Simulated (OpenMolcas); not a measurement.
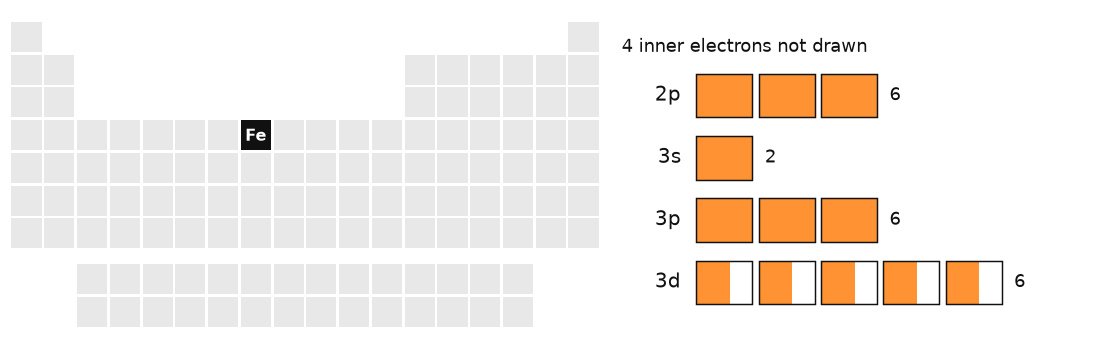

Left, the place of iron in the periodic table; right, the outer shells of the leading configuration of the lowest level: a box for each of the 2l + 1 orbitals, shaded by the share of the shell that is filled, with the electron count at the right.

**Multiconfigurational calculation: Fe²⁺ (part 1 of 2)**

System: Fe²⁺, among 2 point charges of −2 e at 2.16 Å, linear (D∞h), whose field is part of the energies.
Method: state-averaged CASSCF, active space 6 electrons in the shell 3d, basis ANO-RCC-VDZP, DKH2 scalar Hamiltonian, spin-orbit coupling by RASSI with atomic mean-field integrals (OpenMolcas).

**Input file**
```
&GATEWAY
Coord
1

Fe 0.0 0.0 0.0
Basis=ANO-RCC-VDZP
Group=XYZ
NoMove
AngMom=0.0 0.0 0.0
AMFI
XField
1 Angstrom 0
0.000000 0.000000 2.160000 -2.000000
&SEWARD
&RASSCF
FileOrb=start.orb
Symmetry=1
Spin=5
nActEl=6 0 0
Inactive=3 6
Ras2=5 0
CIRoot=5 5 1
SDav=5
CIMx=300
Iter=120 100
PrWF=0.3
OrbListing=Nothing
MaxOrb=0
>>> COPY $Project.JobIph JOB001
&RASSCF
FileOrb=start.orb
Symmetry=1
Spin=3
nActEl=6 0 0
Inactive=3 6
Ras2=5 0
CIRoot=45 45 1
SDav=45
CIMx=300
Iter=120 100
PrWF=0.3
OrbListing=Nothing
MaxOrb=0
>>> COPY $Project.JobIph JOB002
&RASSCF
FileOrb=start.orb
Symmetry=1
Spin=1
nActEl=6 0 0
Inactive=3 6
Ras2=5 0
CIRoot=50 50 1
SDav=50
CIMx=300
Iter=120 100
PrWF=0.3
OrbListing=Nothing
MaxOrb=0
>>> COPY $Project.JobIph JOB003
&RASSI
NrOfJobIphs=3 5 45 50
1 2 3 4 5
1 2 3 4 5 6 7 8 9 10 11 12 13 14 15 16 17 18 19 20 21 22 23 24 25 26 27
28 29 30 31 32 33 34 35 36 37 38 39 40 41 42 43 44 45
1 2 3 4 5 6 7 8 9 10 11 12 13 14 15 16 17 18 19 20 21 22 23 24 25 26 27
28 29 30 31 32 33 34 35 36 37 38 39 40 41 42 43 44 45 46 47 48 49 50
IphNames
JOB001
JOB002
JOB003
EJob
SpinOrbit
DIPRint=1.0
SOCoupling=1000.0
Subsets=2
Property=9
'ANGMOM' 1 'ANGMOM' 2 'ANGMOM' 3 'MLTPL  1' 1 'MLTPL  1' 2 'MLTPL  1' 3
'AMFI' 1 'AMFI' 2 'AMFI' 3
SOProperty=3
'ANGMOM' 1 'ANGMOM' 2 'ANGMOM' 3
```

The file start.orb holds starting orbitals from an earlier step. A driver script formed the levels outside the program, from RASSI's spin-orbit matrix and the active-space energies, averaged over the components of each term or state.

Hardware: 1 thread of Intel Xeon @ 2.50GHz (Skylake/Cascade Lake), 176 GiB of memory available, shared host.

Command:
```bash
OMP_NUM_THREADS=1 MOLCAS_MEM=1689 MOLCAS_PROJECT=a pymolcas a.inp > a.log  # once for each step of the input, in one work folder
```

**Output (extracts)**
```
--- SEWARD ---
Basis set label: FE.ANO-RCC...5S4P2D1F.

      Electronic valence basis set:
      ------------------
      Associated Effective Charge  26.000000 au
      Associated Actual Charge     26.000000 au
      Nuclear Model: Point charge

      Shell  nPrim  nBasis  Cartesian Spherical Contaminant
         s      21       5        X
         p      15       4        X
         d      10       2                 X
         f       6       1                 X
                  Relativistic Douglas-Kroll-Hess integrals:
                    - DKH order of Hamiltonian: 2
                    - DKH order of Properties : 0
                  Atomic mean-field integrals
--- RASSCF ---
Wave function specifications:
      -----------------------------

      Number of closed shell electrons          18
      Number of electrons in active shells       6
      Max number of holes in RAS1 space          0
      Max nr of electrons in RAS3 space          0
      Number of inactive orbitals                9
      Number of active orbitals                  5
      Number of secondary orbitals              20
      Spin quantum number                      2.0
      State symmetry                             1
Orbital specifications:
      -----------------------

      Symmetry species                           1   2
                                                ag  au
      Frozen orbitals                            0   0
      Inactive orbitals                          3   6
      Active orbitals                            5   0
      RAS1 orbitals                              0   0
      RAS2 orbitals                              5   0
      RAS3 orbitals                              0   0
      Secondary orbitals                         7  13
      Deleted orbitals                           0   0
      Number of basis functions                 15  19
      Number of CSFs                             5
      Number of root(s) required                 5
      Iter CI   SX   CI       RASSCF       Energy    max ROT     max BLB   max BLB  Level Ln srch  Step   QN
          iter iter root      energy       change     param      element    value   shift minimum  type update
 Nr of preliminary CI iterations:   1
      Total energies have been shifted. Add                -1000.00 au
        1   1    7    0  -272.43306093    0.00E+00  -1.00E-01*   6  13 1  2.15E-01*  0.07   0.00    SX    NO
        2   1    7    0  -272.47000820   -3.69E-02*  5.98E-02    5  11 2  1.69E-01*  0.25   0.00    SX    NO
        3   1    7    0  -272.48211179   -1.21E-02* -3.80E-02    6  12 2 -1.07E-01*  0.10   0.00    SX    NO
        4   1    7    0  -272.48564879   -3.54E-03*  3.04E-02    5  11 2  7.98E-02*  0.20   0.00    SX    NO
        5   1    6    0  -272.48825599   -2.61E-03*  1.20E-02    6  12 2 -6.15E-02*  0.12   0.58    LS   YES
        6   1    6    0  -272.49125295   -3.00E-03*  4.28E-03    6  12 2 -5.76E-03*  0.15   1.06    QN   YES
        7   1    5    0  -272.49129510   -4.21E-05*  1.96E-03    6   9 1  1.18E-03*  0.15   1.46    LS   YES
        8   1    5    0  -272.49129973   -4.63E-06* -1.43E-03    5  11 2  1.48E-03*  0.15   1.00    QN   YES
        9   1    5    0  -272.49130291   -3.19E-06* -3.99E-04    6  13 1 -3.58E-04*  0.15   1.28    QN   YES
       10   1    4    0  -272.49130308   -1.68E-07* -1.06E-05    6  13 1 -1.78E-05   0.15   1.01    QN   YES
       11   1    3    0  -272.49130308   -5.78E-10  -2.08E-06    8  15 1  3.28E-06   0.15   1.25    QN   YES
      Convergence after 11 iterations
       12   1    3    0  -272.49130308   -2.59E-11  -2.08E-06    6   9 2 -9.65E-08   0.15   1.25    QN   YES
      Natural orbitals and occupation numbers for root  1
      sym 1:   1.000000   1.000000   1.000000   2.000000   1.000000
      Natural orbitals and occupation numbers for root  2
      sym 1:   1.000000   2.000000   1.000000   1.000000   1.000000
      Natural orbitals and occupation numbers for root  3
      sym 1:   1.000000   2.000000   1.000000   1.000000   1.000000
::    RASSCF root number  1 Total energy:  -1272.51467865
::    RASSCF root number  2 Total energy:  -1272.51467865
::    RASSCF root number  3 Total energy:  -1272.47885354
::    RASSCF root number  4 Total energy:  -1272.47885354
::    RASSCF root number  5 Total energy:  -1272.46945103
--- RASSCF ---
Wave function specifications:
      -----------------------------

      Number of closed shell electrons          18
      Number of electrons in active shells       6
      Max number of holes in RAS1 space          0
      Max nr of electrons in RAS3 space          0
      Number of inactive orbitals                9
      Number of active orbitals                  5
      Number of secondary orbitals              20
      Spin quantum number                      1.0
      State symmetry                             1
Orbital specifications:
      -----------------------

      Symmetry species                           1   2
                                                ag  au
      Frozen orbitals                            0   0
      Inactive orbitals                          3   6
      Active orbitals                            5   0
      RAS1 orbitals                              0   0
      RAS2 orbitals                              5   0
      RAS3 orbitals                              0   0
      Secondary orbitals                         7  13
      Deleted orbitals                           0   0
      Number of basis functions                 15  19
      Number of CSFs                            45
      Number of root(s) required                45
      Iter CI   SX   CI       RASSCF       Energy    max ROT     max BLB   max BLB  Level Ln srch  Step   QN
          iter iter root      energy       change     param      element    value   shift minimum  type update
 Nr of preliminary CI iterations:   1
      Total energies have been shifted. Add                -1000.00 au
        1   1    5    0  -272.33730274    0.00E+00  -1.45E-02    6  13 1 -1.92E-02*  0.15   0.00    SX    NO
        2   1    6    0  -272.33785628   -5.54E-04*  5.64E-03    6  12 2 -2.38E-02*  0.12   0.00    SX    NO
        3   1    6    0  -272.33798002   -1.24E-04*  6.58E-03    4  11 2  1.46E-02*  0.14   0.00    SX    NO
        4   1    6    0  -272.33805573   -7.57E-05* -4.26E-03    6  12 2 -1.30E-02*  0.12   0.00    SX    NO
        5   1    6    0  -272.33810138   -4.57E-05* -1.90E-03    5  10 2  1.04E-02*  0.14   0.55    LS   YES
        6   1    5    0  -272.33819681   -9.54E-05*  4.34E-04    6   9 1  2.52E-04*  0.13   1.01    QN   YES
        7   1    4    0  -272.33819705   -2.42E-07*  3.13E-04    6   9 1  1.07E-04*  0.13   1.72    LS   YES
        8   1    4    0  -272.33819711   -5.16E-08*  3.24E-05    4  14 1 -5.22E-05   0.13   1.00    QN   YES
        9   1    3    0  -272.33819711   -8.58E-09  -5.23E-06    4  11 2  8.50E-06   0.13   1.12    QN   YES
      Convergence after  9 iterations
       10   1    3    0  -272.33819711   -1.93E-10  -5.23E-06    5  10 2  2.22E-06   0.13   1.12    QN   YES
      Natural orbitals and occupation numbers for root  1
      sym 1:   0.568375   1.251221   1.464592   1.251221   1.464592
      Natural orbitals and occupation numbers for root  2
      sym 1:   0.568375   1.251221   1.464592   1.251221   1.464592
      Natural orbitals and occupation numbers for root  3
      sym 1:   0.766037   1.466881   1.150101   1.150101   1.466881
::    RASSCF root number  1 Total energy:  -1272.40732101
::    RASSCF root number  2 Total energy:  -1272.40732101
::    RASSCF root number  3 Total energy:  -1272.40581610
::    RASSCF root number  4 Total energy:  -1272.40574260
::    RASSCF root number  5 Total energy:  -1272.40574260
::    RASSCF root number  6 Total energy:  -1272.40517310
::    RASSCF root number  7 Total energy:  -1272.40517310
::    RASSCF root number  8 Total energy:  -1272.40073754
::    RASSCF root number  9 Total energy:  -1272.40073754
::    RASSCF root number 10 Total energy:  -1272.39023391
::    RASSCF root number 11 Total energy:  -1272.39023391
::    RASSCF root number 12 Total energy:  -1272.38949906
::    RASSCF root number 13 Total energy:  -1272.38396530
::    RASSCF root number 14 Total energy:  -1272.38396530
::    RASSCF root number 15 Total energy:  -1272.38245651
::    RASSCF root number 16 Total energy:  -1272.38245651
::    RASSCF root number 17 Total energy:  -1272.38089911
::    RASSCF root number 18 Total energy:  -1272.38089911
::    RASSCF root number 19 Total energy:  -1272.37304585
::    RASSCF root number 20 Total energy:  -1272.37304585
::    RASSCF root number 21 Total energy:  -1272.37240102
::    RASSCF root number 22 Total energy:  -1272.37006031
::    RASSCF root number 23 Total energy:  -1272.36583761
::    RASSCF root number 24 Total energy:  -1272.36583761
::    RASSCF root number 25 Total energy:  -1272.36463380
::    RASSCF root number 26 Total energy:  -1272.36463380
::    RASSCF root number 27 Total energy:  -1272.35639259
::    RASSCF root number 28 Total energy:  -1272.35639259
::    RASSCF root number 29 Total energy:  -1272.35633244
::    RASSCF root number 30 Total energy:  -1272.35633244
--- RASSCF ---
Wave function specifications:
      -----------------------------

      Number of closed shell electrons          18
      Number of electrons in active shells       6
      Max number of holes in RAS1 space          0
      Max nr of electrons in RAS3 space          0
      Number of inactive orbitals                9
      Number of active orbitals                  5
      Number of secondary orbitals              20
      Spin quantum number                      0.0
      State symmetry                             1
Orbital specifications:
      -----------------------

      Symmetry species                           1   2
                                                ag  au
      Frozen orbitals                            0   0
      Inactive orbitals                          3   6
      Active orbitals                            5   0
      RAS1 orbitals                              0   0
      RAS2 orbitals                              5   0
      RAS3 orbitals                              0   0
      Secondary orbitals                         7  13
      Deleted orbitals                           0   0
      Number of basis functions                 15  19
      Number of CSFs                            50
      Number of root(s) required                50
      Iter CI   SX   CI       RASSCF       Energy    max ROT     max BLB   max BLB  Level Ln srch  Step   QN
          iter iter root      energy       change     param      element    value   shift minimum  type update
 Nr of preliminary CI iterations:   1
      Total energies have been shifted. Add                -1000.00 au
        1   1    6    0  -272.26209008    0.00E+00   4.97E-03    5  12 1 -8.61E-03*  0.12   0.00    SX    NO
        2   1    6    0  -272.26221961   -1.30E-04* -2.79E-03    6  12 2 -1.21E-02*  0.11   0.00    SX    NO
        3   1    6    0  -272.26224912   -2.95E-05*  2.58E-03    6  12 2  7.85E-03*  0.12   0.00    SX    NO
        4   1    6    0  -272.26226791   -1.88E-05*  2.16E-03    6  12 2 -7.18E-03*  0.11   0.00    SX    NO
        5   1    6    0  -272.26228034   -1.24E-05*  9.86E-04    6  12 2  5.91E-03*  0.12   0.54    LS   YES
        6   1    5    0  -272.26231188   -3.15E-05* -1.17E-04    4   9 1 -6.71E-05   0.11   1.01    QN   YES
        7   1    4    0  -272.26231193   -5.61E-08* -9.00E-05    6  12 2 -3.04E-05   0.11   1.77    LS   YES
        8   1    4    0  -272.26231195   -1.31E-08*  8.80E-06    5  12 1  2.19E-05   0.11   1.00    QN   YES
        9   1    3    0  -272.26231195   -1.18E-09  -1.39E-06    5  10 2  3.83E-06   0.11   1.11    QN   YES
      Convergence after  9 iterations
       10   1    3    0  -272.26231195   -2.50E-11  -1.39E-06    5  10 2  6.88E-07   0.11   1.11    QN   YES
      Natural orbitals and occupation numbers for root  1
      sym 1:   0.904905   0.904905   1.035714   1.577238   1.577238
      Natural orbitals and occupation numbers for root  2
      sym 1:   0.946640   0.806756   1.650548   1.042344   1.553712
      Natural orbitals and occupation numbers for root  3
      sym 1:   0.806756   1.042344   0.946640   1.650548   1.553712
::    RASSCF root number  1 Total energy:  -1272.36267600
::    RASSCF root number  2 Total energy:  -1272.36146657
::    RASSCF root number  3 Total energy:  -1272.36146657
::    RASSCF root number  4 Total energy:  -1272.35789490
::    RASSCF root number  5 Total energy:  -1272.35789490
::    RASSCF root number  6 Total energy:  -1272.35178546
::    RASSCF root number  7 Total energy:  -1272.35178546
::    RASSCF root number  8 Total energy:  -1272.34799799
::    RASSCF root number  9 Total energy:  -1272.34799799
::    RASSCF root number 10 Total energy:  -1272.33805989
::    RASSCF root number 11 Total energy:  -1272.33805989
::    RASSCF root number 12 Total energy:  -1272.33774692
::    RASSCF root number 13 Total energy:  -1272.33661031
::    RASSCF root number 14 Total energy:  -1272.33661031
::    RASSCF root number 15 Total energy:  -1272.33551536
::    RASSCF root number 16 Total energy:  -1272.33551536
::    RASSCF root number 17 Total energy:  -1272.33509775
::    RASSCF root number 18 Total energy:  -1272.33509775
::    RASSCF root number 19 Total energy:  -1272.33098548
::    RASSCF root number 20 Total energy:  -1272.33098548
::    RASSCF root number 21 Total energy:  -1272.32011197
::    RASSCF root number 22 Total energy:  -1272.32011197
::    RASSCF root number 23 Total energy:  -1272.31989238
::    RASSCF root number 24 Total energy:  -1272.30261054
::    RASSCF root number 25 Total energy:  -1272.30261054
::    RASSCF root number 26 Total energy:  -1272.29843373
::    RASSCF root number 27 Total energy:  -1272.29843373
::    RASSCF root number 28 Total energy:  -1272.28779002
::    RASSCF root number 29 Total energy:  -1272.28499083
::    RASSCF root number 30 Total energy:  -1272.27413436
```

(Continued in part 2.) Outcome of the run: converged.

Cost: the OpenMolcas run behind this needed 35 s on one thread of Intel Xeon Platinum 8259CL (Skylake/Cascade Lake). The machine was shared, so the time is rough.
